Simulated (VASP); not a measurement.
# Neighbours in CePd₃, shell by shell

CePd₃ in the cubic space group Pm3̄m; a = 4.055 Å. The picture shows the structure after relaxing cell and atoms with LDA in VASP.

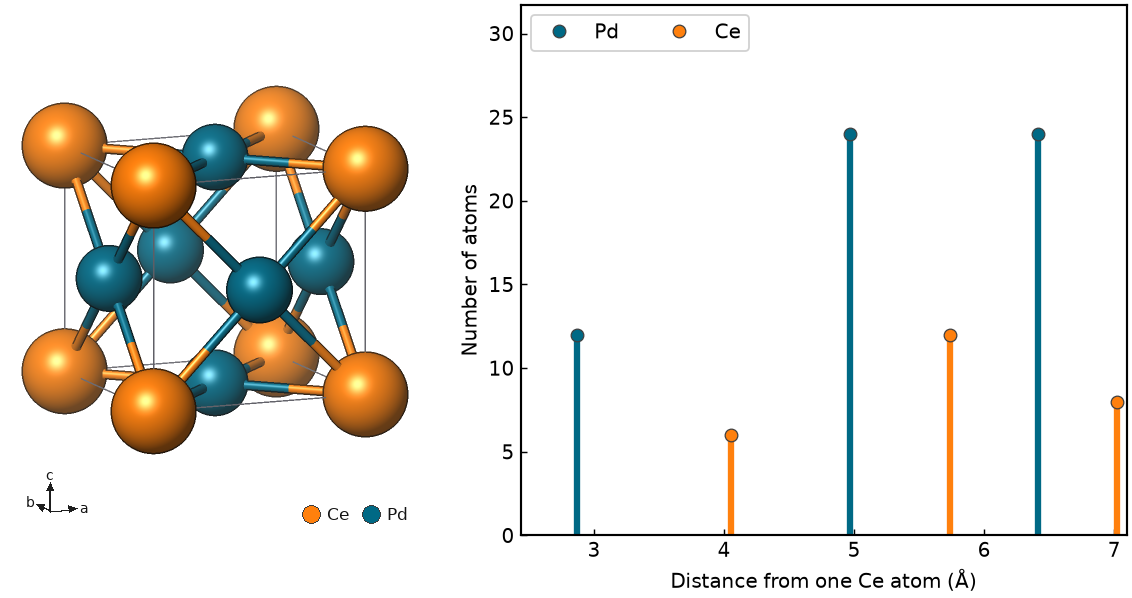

Counting outward from one Ce, the atoms come in shells: 12 Pd at 2.87 Å, 6 Ce at 4.05 Å, 24 Pd at 4.97 Å and 12 Ce at 5.73 Å. A pair distribution function has its peaks at these distances, each broadened by the atoms' motion. The nearest other Ce atoms lie 4.05 Å away, 1.41 times as far as the first shell.

| distance (Å) | element | atoms |
| --- | --- | --- |
| 2.867 | Pd | 12 |
| 4.055 | Ce | 6 |
| 4.966 | Pd | 24 |
| 5.734 | Ce | 12 |
| 6.411 | Pd | 24 |
| 7.023 | Ce | 8 |

The run (VASP, cell relaxation, LDA, spin-polarised, CePd3, 4 atoms, k-mesh 8×8×8, cutoff 450 eV) took 4.2 min on 4 MPI ranks of AMD EPYC 7R43 (Zen 3), shared host.
